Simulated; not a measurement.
# TaAlO4 (C2/m): the host for defect calculations, part 3 of 3

Aim: the runs on the perfect crystal TaAlO4 (C2/m) that a defect calculation needs first.

Plane-wave PAW DFT, PBEsol; relaxation of the host's cell and atoms; PAW set soft_1 (the session's first sound run).

So far. Step 3 (Dielectric tensors of the host): The principal values of the electronic dielectric tensor are 3.66, 3.99 and 4.07. The principal values of the static dielectric tensor are 9.28, 11.28 and 13.87.

**6. Defect free supercell relaxed from its symmetric sites**

This cell, the one that will hold the defects, is built from the relaxed host. Its coarser k-points can move the atoms a little, so it is relaxed from the symmetric sites, as the reference for the test of stability.

This step: plane-wave PAW DFT, PBEsol; relaxation of the defect-free supercell from its symmetric sites; PAW set soft_1.

pristine.symmetric/input.yaml

```yaml
crystal:
  lattice:
    - [0.0, -7.5641767117, 0.0]
    - [-6.0759242334, 1.8910441779, -0.0020323312]
    - [1.9665711133, 0.0, -6.1454387248]
  atoms:
    - { symbol: Ta, position: [0.4470777482, 0.7883109928, 0.7682801862] }
    - { symbol: Ta, position: [0.0529222518, 0.2116890072, 0.2317198138] }
    - { symbol: Al, position: [0.3995531955, 0.5982127821, 0.1795794312] }
    - { symbol: Al, position: [0.1004468045, 0.4017872179, 0.8204205688] }
    - { symbol: O, position: [0.1792411002, 0.716964401, 0.7977767118] }
    - { symbol: O, position: [0.3207588998, 0.283035599, 0.2022232882] }
    - { symbol: O, position: [0.4712919164, 0.8851676658, 0.1349448937] }
    - { symbol: O, position: [0.0287080836, 0.1148323342, 0.8650551063] }
    - { symbol: O, position: [0.07059427, 0.2823770797, 0.5250368188] }
    - { symbol: O, position: [0.42940573, 0.7176229203, 0.4749631812] }
    - { symbol: O, position: [0.1311515488, 0.5246061953, 0.1422457107] }
    - { symbol: O, position: [0.3688484512, 0.4753938047, 0.8577542893] }
    - { symbol: Ta, position: [0.9470777482, 0.7883109928, 0.7682801862] }
    - { symbol: Ta, position: [0.5529222518, 0.2116890072, 0.2317198138] }
    - { symbol: Al, position: [0.8995531955, 0.5982127821, 0.1795794312] }
    - { symbol: Al, position: [0.6004468045, 0.4017872179, 0.8204205688] }
    - { symbol: O, position: [0.6792411003, 0.716964401, 0.7977767118] }
    - { symbol: O, position: [0.8207588997, 0.283035599, 0.2022232882] }
    - { symbol: O, position: [0.9712919164, 0.8851676658, 0.1349448937] }
    - { symbol: O, position: [0.5287080836, 0.1148323342, 0.8650551063] }
    - { symbol: O, position: [0.57059427, 0.2823770797, 0.5250368188] }
    - { symbol: O, position: [0.92940573, 0.7176229203, 0.4749631812] }
    - { symbol: O, position: [0.6311515488, 0.5246061953, 0.1422457107] }
    - { symbol: O, position: [0.8688484512, 0.4753938047, 0.8577542893] }
basis:
  ecutwfc: 420
  xc_grid: 2
hamiltonian:
  xc: pbesol
  pseudopotentials: { kind: paw, paw: { folder: soft_1 }, xc_functional: pbe }
kpoints:
  mp_grid: { grid: [1, 1, 1], shift: [0.25, 0.25, 0.25] }
scf:
  occupations: { method: fermi_dirac, width: 0.01 }
  max_iter: 80
output:
  forces: true
relax:
  f_tol: 0.01
  max_steps: 60
  escape_saddle: false
checkpoint:
  write: "../pristine.symmetric.run"
  compress: false
  write_wavefunctions: false
  write_every: 100000
```

Command:

```bash
$ dft run input.yaml --threads 4 --pin off --max-ram 15073MiB --backend cpu --events-out ev --progress --plain --runs-dir out
```

Numbers of over 12 decimals in the logs are rounded to 6 here.

The log of the run:

```text
[...]
Crystal: 24 atoms, lattice volume = 282.471 Å³
Basis set: ecut = 420 eV, 5547 PW (Γ), exchange–correlation on 108×90×90 points (8 copies of the dense FFT grid, shifted against one another)
Bands: 104, of which v1, the nominal top of the filled ones, is band 80 counted from 1 (79 counted from 0)
Symmetry: 4 space group operations
[...]
k-points: 1
[...]
SCF iter   1: F=—  HF=-50337.158008 eV  |F-HF|=—  |Δ(HF+E_count)|=         —  Δρ=7.45e-2  dr2=1.65e1  ethr=3.10e-3  ⟨swp⟩=6.0  Hψ=383  notcnv=0  defer=2
[...]
SCF iter  11: F=-50332.547017 eV  HF=-50332.547016 eV  |F-HF|=8.07e-7  |Δ(HF+E_count)|=   9.21e-8  Δρ=2.03e-5  dr2=1.27e-6  ethr=1.56e-9  ⟨swp⟩=3.0  Hψ=374  notcnv=0
SCF 1 converged in 11 iterations: F = -50332.547017 eV  dr2 = 1.27e-6
[...]
relax step   1: F+E_penalty+E_count = -50332.54701693 eV  Δ(F+E_penalty+E_count) = +0.000e0 eV  max|allowed force component| = 1.031e-1 eV/Å  Δτ_max = 0.0000 Å  (11 SCF iters, dr2 threshold 2.50e-6 eV, accepted)
[...]
relax step   2: F+E_penalty+E_count = -50332.55170387 eV  Δ(F+E_penalty+E_count) = -4.687e-3 eV  max|allowed force component| = 5.042e-2 eV/Å  Δτ_max = 0.0110 Å  (6 SCF iters, dr2 threshold 6.65e-7 eV, accepted)
relax step   3: F+E_penalty+E_count = -50332.55314292 eV  Δ(F+E_penalty+E_count) = -1.439e-3 eV  max|allowed force component| = 4.252e-2 eV/Å  Δτ_max = 0.0082 Å  (6 SCF iters, dr2 threshold 1.59e-7 eV, accepted)
relax step   4: F+E_penalty+E_count = -50332.55351984 eV  Δ(F+E_penalty+E_count) = -3.769e-4 eV  max|allowed force component| = 1.309e-2 eV/Å  Δτ_max = 0.0023 Å  (5 SCF iters, dr2 threshold 4.32e-7 eV, accepted)
relax step   5: F+E_penalty+E_count = -50332.55325023 eV  Δ(F+E_penalty+E_count) = +2.696e-4 eV  max|allowed force component| = 1.788e-2 eV/Å  Δτ_max = 0.0073 Å  (6 SCF iters, rejected (line search))
SCF iter   1: F=—  HF=-50332.554088 eV  |F-HF|=—  |Δ(HF+E_count)|=         —  Δρ=4.14e-4  dr2=3.00e-4  ethr=1.84e-6  ⟨swp⟩=2.0  Hψ=195  notcnv=0  defer=20
[...]
SCF iter   6: F=-50332.553604 eV  HF=-50332.553604 eV  |F-HF|=2.18e-8  |Δ(HF+E_count)|=   3.54e-8  Δρ=4.06e-6  dr2=4.13e-8  ethr=6.25e-11  ⟨swp⟩=4.0  Hψ=325  notcnv=0
SCF 6 converged in 6 iterations: F = -50332.553604 eV  dr2 = 4.13e-8
relax step   6: F+E_penalty+E_count = -50332.55360386 eV  Δ(F+E_penalty+E_count) = -8.402e-5 eV  max|allowed force component| = 3.855e-3 eV/Å  Δτ_max = 0.0014 Å  (6 SCF iters, accepted)
SCF converged after 6 iterations
Free energy (F): -50332.553604 eV
[...]
Internal energy: -50332.553604 eV  (E = F + TS)
E sigma→0 (E₀):  -50332.553604 eV
Fermi energy:    8.678656 eV
[...]
--- Forces (eV/Å), atoms counted from 1 ---
  atom   1  Ta     0.00248244     0.00244200    -0.00287769
  atom   2  Ta    -0.00248244    -0.00244200     0.00287769
  atom   3  Al     0.00054911    -0.00011648     0.00158089
  atom   4  Al    -0.00054911     0.00011648    -0.00158089
  atom   5  O     -0.00077739     0.00014672     0.00148133
  atom   6  O      0.00077739    -0.00014672    -0.00148133
  atom   7  O      0.00021772     0.00017428     0.00047873
  atom   8  O     -0.00021772    -0.00017428    -0.00047873
  atom   9  O     -0.00007838     0.00038967     0.00009846
  atom  10  O      0.00007838    -0.00038967    -0.00009846
  atom  11  O      0.00077420     0.00385479     0.00038885
  atom  12  O     -0.00077420    -0.00385479    -0.00038885
  atom  13  Ta     0.00248244     0.00244200    -0.00287769
  atom  14  Ta    -0.00248244    -0.00244200     0.00287769
  atom  15  Al     0.00054911    -0.00011648     0.00158089
  atom  16  Al    -0.00054911     0.00011648    -0.00158089
  atom  17  O     -0.00077739     0.00014672     0.00148133
  atom  18  O      0.00077739    -0.00014672    -0.00148133
  atom  19  O      0.00021772     0.00017428     0.00047873
  atom  20  O     -0.00021772    -0.00017428    -0.00047873
  atom  21  O     -0.00007838     0.00038967     0.00009846
  atom  22  O      0.00007838    -0.00038967    -0.00009846
  atom  23  O      0.00077420     0.00385479     0.00038885
  atom  24  O     -0.00077420    -0.00385479    -0.00038885
  max |Σ_I F_I| component: 5.96e-19 eV/Å
--- Relaxed structure (6 steps of the walk, 5 accepted, 0 SCFs on fresh bases) ---
  F+E_penalty+E_count = -50332.55360386 eV   max|allowed force component| = 3.855e-3 eV/Å
  atoms:
    - { symbol: Ta, position: [0.445840, 0.787923, 0.768750] }
    - { symbol: Ta, position: [0.054160, 0.212077, 0.231250] }
    - { symbol: Al, position: [0.400306, 0.598639, 0.179964] }
    - { symbol: Al, position: [0.099694, 0.401361, 0.820036] }
    - { symbol: O, position: [0.178675, 0.718664, 0.799629] }
    - { symbol: O, position: [0.321325, 0.281336, 0.200371] }
    - { symbol: O, position: [0.473896, 0.885043, 0.135427] }
    - { symbol: O, position: [0.026104, 0.114957, 0.864573] }
    - { symbol: O, position: [0.070916, 0.283503, 0.524742] }
    - { symbol: O, position: [0.429084, 0.716497, 0.475258] }
    - { symbol: O, position: [0.131888, 0.525288, 0.142877] }
    - { symbol: O, position: [0.368112, 0.474712, 0.857123] }
    - { symbol: Ta, position: [0.945840, 0.787923, 0.768750] }
    - { symbol: Ta, position: [0.554160, 0.212077, 0.231250] }
    - { symbol: Al, position: [0.900306, 0.598639, 0.179964] }
    - { symbol: Al, position: [0.599694, 0.401361, 0.820036] }
    - { symbol: O, position: [0.678675, 0.718664, 0.799629] }
    - { symbol: O, position: [0.821325, 0.281336, 0.200371] }
    - { symbol: O, position: [0.973896, 0.885043, 0.135427] }
    - { symbol: O, position: [0.526104, 0.114957, 0.864573] }
    - { symbol: O, position: [0.570916, 0.283503, 0.524742] }
    - { symbol: O, position: [0.929084, 0.716497, 0.475258] }
    - { symbol: O, position: [0.631888, 0.525288, 0.142877] }
    - { symbol: O, position: [0.868112, 0.474712, 0.857123] }
```

Elapsed: 4.8 s, on 4 threads of Arm Neoverse V1, shared host; peak memory 0.54 GiB; 17 s of CPU time.

Relaxation path:

```csv
step,energy less that of the first step (eV),largest force component (eV/Å)
1,0.0000,0.1031
2,-0.0047,0.0504
3,-0.0061,0.0425
4,-0.0065,0.0131
5,-0.0062,0.0179
6,-0.0066,0.0039
```

Relaxation step 5 was tried and not accepted.

The run keeps the 4 symmetry operations that it works with, so distortions that break them were not tested.

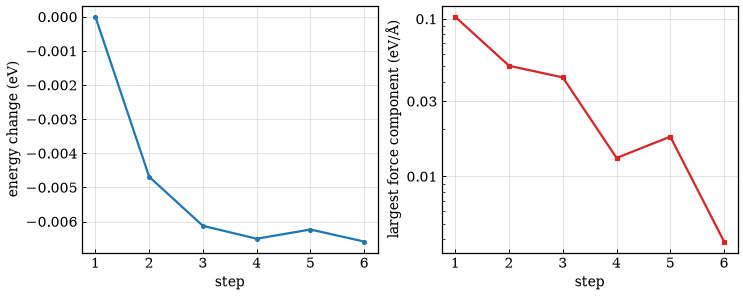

Energy and largest force along the relaxation.

The atoms that moved most (Å):

```csv
atom,dx,dy,dz,length
O7,0.002,-0.020,-0.003,0.020
O19,0.002,-0.020,-0.003,0.020
O20,-0.002,0.020,0.003,0.020
O8,-0.002,0.020,0.003,0.020
O17,-0.007,0.007,-0.011,0.015
O6,0.007,-0.007,0.011,0.015
O5,-0.007,0.007,-0.011,0.015
O18,0.007,-0.007,0.011,0.015
```

The relaxed structure:

```xyz
24
Lattice="0.0000 -7.5642 0.0000 -6.0759 1.8910 -0.0020 1.9666 0.0000 -6.1454" Properties=species:S:1:pos:R:3 pbc="T T T"
Ta   -3.2756   -1.8824   -4.7259
Ta   -0.8338   -0.0086   -1.4216
Al   -3.2834   -1.8959   -1.1072
Al   -0.8260    0.0049   -5.0403
O    -2.7940    0.0075   -4.9155
O    -1.3153   -1.8985   -1.2319
O    -5.1111   -1.9110   -0.8341
O     1.0018    0.0199   -5.3134
O    -0.6906   -0.0003   -3.2253
O    -3.4188   -1.8907   -2.9221
O    -2.9106   -0.0043   -0.8791
O    -1.1987   -1.8868   -5.2684
Ta   -3.2756   -5.6645   -4.7259
Ta   -0.8338   -3.7907   -1.4216
Al   -3.2834   -5.6780   -1.1072
Al   -0.8260   -3.7772   -5.0403
O    -2.7940   -3.7746   -4.9155
O    -1.3153   -5.6806   -1.2319
O    -5.1111   -5.6931   -0.8341
O     1.0018   -3.7622   -5.3134
O    -0.6906   -3.7824   -3.2253
O    -3.4188   -5.6728   -2.9221
O    -2.9106   -3.7864   -0.8791
O    -1.1987   -5.6689   -5.2684
```

The relaxation ends 0.3 meV an atom lower, with a largest force component of 0.0039 eV/Å.

**7. Defect free supercell relaxed from displaced atoms**

This step: plane-wave PAW DFT, PBEsol; relaxation of the defect-free supercell from random displacements, a test of the host's stability; PAW set soft_1.

pristine.rattled/input.yaml, as its differences from pristine.symmetric/input.yaml of step 6:

```diff
@@ -45,6 +45,6 @@
   f_tol: 0.01
-  max_steps: 60
-  escape_saddle: false
+  max_steps: 120
+  random_displacement: { amplitude: 0.08, seed: 9998 }
 checkpoint:
-  write: "../pristine.symmetric.run"
+  write: "../pristine.rattled.run"
   compress: false
```

The log of the run:

```text
[...]
Crystal: 24 atoms, lattice volume = 282.471 Å³
Basis set: ecut = 420 eV, 5547 PW (Γ), exchange–correlation on 108×90×90 points (8 copies of the dense FFT grid, shifted against one another)
Bands: 104, of which v1, the nominal top of the filled ones, is band 80 counted from 1 (79 counted from 0)
Symmetry: 1 space group operations
k-points: 1
[...]
SCF iter   1: F=—  HF=-50336.359369 eV  |F-HF|=—  |Δ(HF+E_count)|=         —  Δρ=7.67e-2  dr2=1.80e1  ethr=3.10e-3  ⟨swp⟩=6.0  Hψ=395  notcnv=0  defer=3
[...]
SCF iter  11: F=-50331.158960 eV  HF=-50331.158958 eV  |F-HF|=2.41e-6  |Δ(HF+E_count)|=   4.78e-6  Δρ=1.74e-5  dr2=1.22e-6  ethr=1.56e-9  ⟨swp⟩=3.0  Hψ=383  notcnv=0
SCF 1 converged in 11 iterations: F = -50331.158960 eV  dr2 = 1.22e-6
[...]
relax step   1: F+E_penalty+E_count = -50331.15896024 eV  Δ(F+E_penalty+E_count) = +0.000e0 eV  max|allowed force component| = 3.916e0 eV/Å  Δτ_max = 0.0000 Å  (11 SCF iters, dr2 threshold 2.50e-6 eV, accepted)
[...]
relax step   2: F+E_penalty+E_count = -50332.30449462 eV  Δ(F+E_penalty+E_count) = -1.146e0 eV  max|allowed force component| = 1.293e0 eV/Å  Δτ_max = 0.0983 Å  (6 SCF iters, dr2 threshold 1.00e-4 eV, accepted)
relax step   3: F+E_penalty+E_count = -50332.14735719 eV  Δ(F+E_penalty+E_count) = +1.571e-1 eV  max|allowed force component| = 1.046e0 eV/Å  Δτ_max = 0.2000 Å  (7 SCF iters, dr2 threshold 1.00e-4 eV, rejected (line search))
relax step   4: F+E_penalty+E_count = -50332.54750822 eV  Δ(F+E_penalty+E_count) = -2.430e-1 eV  max|allowed force component| = 1.506e-1 eV/Å  Δτ_max = 0.1000 Å  (10 SCF iters, accepted)
relax step   5: F+E_penalty+E_count = -50332.53119693 eV  Δ(F+E_penalty+E_count) = +1.631e-2 eV  max|allowed force component| = 2.785e-1 eV/Å  Δτ_max = 0.0527 Å  (7 SCF iters, dr2 threshold 1.42e-6 eV, rejected (line search))
relax step   6: F+E_penalty+E_count = -50332.55172848 eV  Δ(F+E_penalty+E_count) = -4.220e-3 eV  max|allowed force component| = 4.627e-2 eV/Å  Δτ_max = 0.0264 Å  (8 SCF iters, accepted)
relax step   7: F+E_penalty+E_count = -50332.55080847 eV  Δ(F+E_penalty+E_count) = +9.200e-4 eV  max|allowed force component| = 1.415e-1 eV/Å  Δτ_max = 0.0277 Å  (7 SCF iters, dr2 threshold 1.34e-7 eV, rejected (line search))
relax step   8: F+E_penalty+E_count = -50332.55352826 eV  Δ(F+E_penalty+E_count) = -1.800e-3 eV  max|allowed force component| = 3.271e-2 eV/Å  Δτ_max = 0.0135 Å  (7 SCF iters, accepted)
relax step   9: F+E_penalty+E_count = -50332.55354738 eV  Δ(F+E_penalty+E_count) = -1.912e-5 eV  max|allowed force component| = 3.054e-2 eV/Å  Δτ_max = 0.0019 Å  (6 SCF iters, dr2 threshold 1.01e-7 eV, accepted)
relax step  10: F+E_penalty+E_count = -50332.55360079 eV  Δ(F+E_penalty+E_count) = -5.341e-5 eV  max|allowed force component| = 5.438e-3 eV/Å  Δτ_max = 0.0013 Å  (4 SCF iters, dr2 threshold 4.66e-7 eV, accepted)
[...]
SCF iter   2: F=-50332.553601 eV  HF=-50332.553601 eV  |F-HF|=1.25e-8  |Δ(HF+E_count)|=   5.85e-5  Δρ=5.62e-6  dr2=7.42e-8  ethr=6.25e-11  ⟨swp⟩=3.0  Hψ=392  notcnv=0
SCF 11 converged in 2 iterations: F = -50332.553601 eV  dr2 = 7.42e-8
relax step  11: F+E_penalty+E_count = -50332.55360084 eV  Δ(F+E_penalty+E_count) = -5.040e-8 eV  max|allowed force component| = 5.427e-3 eV/Å  Δτ_max = 0.0000 Å  (2 SCF iters, accepted)
SCF converged after 2 iterations
Free energy (F): -50332.553601 eV
[...]
Internal energy: -50332.553601 eV  (E = F + TS)
E sigma→0 (E₀):  -50332.553601 eV
Fermi energy:    8.678657 eV
[...]
--- Forces (eV/Å), atoms counted from 1 ---
  atom   1  Ta    -0.00542694    -0.00062778     0.00309131
  atom   2  Ta     0.00392457     0.00191155    -0.00200931
  atom   3  Al    -0.00150713    -0.00047685    -0.00091599
  atom   4  Al     0.00091057     0.00196456     0.00053457
  atom   5  O     -0.00001727    -0.00174835    -0.00002298
  atom   6  O      0.00016291     0.00177003     0.00024366
  atom   7  O      0.00168870     0.00209938    -0.00027755
  atom   8  O     -0.00087214    -0.00236424     0.00073421
  atom   9  O     -0.00011303     0.00013382     0.00001324
  atom  10  O      0.00010006    -0.00038938    -0.00115478
  atom  11  O     -0.00350974     0.00077242     0.00132274
  atom  12  O      0.00397423    -0.00102394    -0.00079477
  atom  13  Ta    -0.00024603     0.00102213    -0.00021877
  atom  14  Ta     0.00118756    -0.00183493    -0.00078258
  atom  15  Al    -0.00076881     0.00028980     0.00093726
  atom  16  Al     0.00170036    -0.00184745    -0.00038187
  atom  17  O     -0.00052542    -0.00156275     0.00024385
  atom  18  O      0.00070972     0.00084972    -0.00028349
  atom  19  O      0.00049378     0.00190476    -0.00049264
  atom  20  O     -0.00025562    -0.00145174     0.00055329
  atom  21  O      0.00014097     0.00153137     0.00001231
  atom  22  O     -0.00041511    -0.00113178    -0.00039530
  atom  23  O     -0.00261995     0.00215458     0.00073683
  atom  24  O      0.00128373    -0.00196706    -0.00069657
  max |Σ_I F_I| component: 2.21e-5 eV/Å
--- Relaxed structure (11 steps of the walk, 8 accepted, 0 SCFs on fresh bases) ---
  F+E_penalty+E_count = -50332.55360084 eV   max|allowed force component| = 5.427e-3 eV/Å
  atoms:
    - { symbol: Ta, position: [0.444550, 0.787235, 0.768523] }
    - { symbol: Ta, position: [0.053040, 0.211449, 0.230949] }
    - { symbol: Al, position: [0.399121, 0.597978, 0.179713] }
    - { symbol: Al, position: [0.098475, 0.400706, 0.819757] }
    - { symbol: O, position: [0.177404, 0.717985, 0.799328] }
    - { symbol: O, position: [0.320183, 0.280706, 0.200140] }
    - { symbol: O, position: [0.472766, 0.884387, 0.135151] }
    - { symbol: O, position: [0.024820, 0.114305, 0.864319] }
    - { symbol: O, position: [0.069735, 0.282848, 0.524451] }
    - { symbol: O, position: [0.427852, 0.715830, 0.475015] }
    - { symbol: O, position: [0.130681, 0.524598, 0.142613] }
    - { symbol: O, position: [0.366907, 0.474095, 0.856863] }
    - { symbol: Ta, position: [0.944556, 0.787253, 0.768500] }
    - { symbol: Ta, position: [0.553032, 0.211436, 0.230959] }
    - { symbol: Al, position: [0.899117, 0.597984, 0.179703] }
    - { symbol: Al, position: [0.598462, 0.400707, 0.819759] }
    - { symbol: O, position: [0.677413, 0.717986, 0.799348] }
    - { symbol: O, position: [0.820174, 0.280701, 0.200121] }
    - { symbol: O, position: [0.972778, 0.884391, 0.135139] }
    - { symbol: O, position: [0.524817, 0.114295, 0.864323] }
    - { symbol: O, position: [0.569764, 0.282851, 0.524461] }
    - { symbol: O, position: [0.927824, 0.715833, 0.474999] }
    - { symbol: O, position: [0.630681, 0.524601, 0.142601] }
    - { symbol: O, position: [0.866903, 0.474076, 0.856863] }
```

Wall time 13 s (4 threads); peak memory 0.52 GiB; 48 s of CPU time.

Step by step:

```csv
step,energy less that of the first step (eV),largest force component (eV/Å)
1,0.0000,3.9164
2,-1.1455,1.2934
3,-0.9884,1.0459
4,-1.3885,0.1506
5,-1.3722,0.2785
6,-1.3928,0.0463
7,-1.3918,0.1415
8,-1.3946,0.0327
9,-1.3946,0.0305
10,-1.3946,0.0054
11,-1.3946,0.0054
```

Relaxation steps 3, 5, 7 were tried and not accepted.

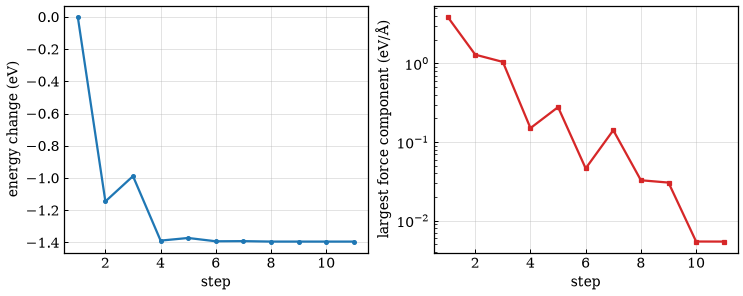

Energy and largest force along the relaxation.

The atoms that moved most (Å, from the sites as typed, ahead of the random displacement, the mean shift of all atoms taken out):

```csv
atom,dx,dy,dz,length
O19,0.002,-0.021,-0.003,0.021
O8,-0.002,0.021,0.003,0.021
O20,-0.002,0.021,0.003,0.021
O7,0.002,-0.021,-0.003,0.021
O17,-0.007,0.008,-0.011,0.015
O18,0.007,-0.008,0.011,0.015
O5,-0.007,0.008,-0.011,0.015
O6,0.007,-0.008,0.011,0.015
```

Final coordinates:

```xyz
24
Lattice="0.0000 -7.5642 0.0000 -6.0759 1.8910 -0.0020 1.9666 0.0000 -6.1454" Properties=species:S:1:pos:R:3 pbc="T T T"
Ta   -3.2718   -1.8740   -4.7245
Ta   -0.8306   -0.0013   -1.4197
Al   -3.2798   -1.8882   -1.1056
Al   -0.8226    0.0129   -5.0386
O    -2.7905    0.0158   -4.9137
O    -1.3120   -1.8911   -1.2305
O    -5.1077   -1.9037   -0.8324
O     1.0052    0.0284   -5.3119
O    -0.6872    0.0074   -3.2236
O    -3.4152   -1.8827   -2.9206
O    -2.9070    0.0035   -0.8775
O    -1.1955   -1.8788   -5.2668
Ta   -3.2720   -5.6561   -4.7244
Ta   -0.8305   -3.7834   -1.4198
Al   -3.2799   -5.6703   -1.1056
Al   -0.8226   -3.7691   -5.0386
O    -2.7905   -3.7663   -4.9138
O    -1.3120   -5.6731   -1.2304
O    -5.1077   -5.6858   -0.8323
O     1.0053   -3.7537   -5.3119
O    -0.6872   -3.7749   -3.2236
O    -3.4152   -5.6646   -2.9205
O    -2.9070   -3.7785   -0.8774
O    -1.1954   -5.6609   -5.2668
```

The relaxation ends 58 meV an atom lower than the displaced start, with a largest force component of 0.0054 eV/Å.

**8. What came out**

| Property | Result |
| --- | --- |
| primitive cell vectors, lengths | 6.363, 6.363, 6.452 Å |
| electronic dielectric constant | principal values (3.66, 3.99, 4.07) |
| static dielectric constant | principal values (9.28, 11.28, 13.87) |
| gap on the k-mesh of the response run (PBEsol) | 4.14 eV |
| supercell relaxed in its symmetry less the displaced and relaxed one | 0.000 eV |
| energy an atom at one point at (¼, ¼, ¼) less that on the dense mesh | -0.004 eV |

What this shows: Step 6: First to last step the energy falls by 0.007 eV; the largest move, 0.020 Å, is that of O7 and 3 other atoms alike. Step 7: The energy fell by 1.395 eV from the randomly displaced start; against the sites as typed, O19 ends farthest off, by 0.02 Å, once the mean shift is taken out. The displaced cell ends within 0.01 eV of the symmetric one relaxed in its symmetry, so no lower structure shows in this supercell. The k-mesh can miss the band edges, so this gap is an upper bound at this level. All at zero temperature.

[Logs are printed without paths, hosts, clocks, repeated set-up lines and the standing remarks that a program may print on its own settings, such as how far it seeks lower states.]

[Hosts, paths, dates, database ids (printed as entryN), source tags and the programs' standing remarks are cut or masked in the printed files.]

[Runs of the host that timed out are not shown.]

[For some hosts the program warned that the k-mesh of the response run may be too coarse for force constants and the static dielectric constant; such warnings are not always shown.]
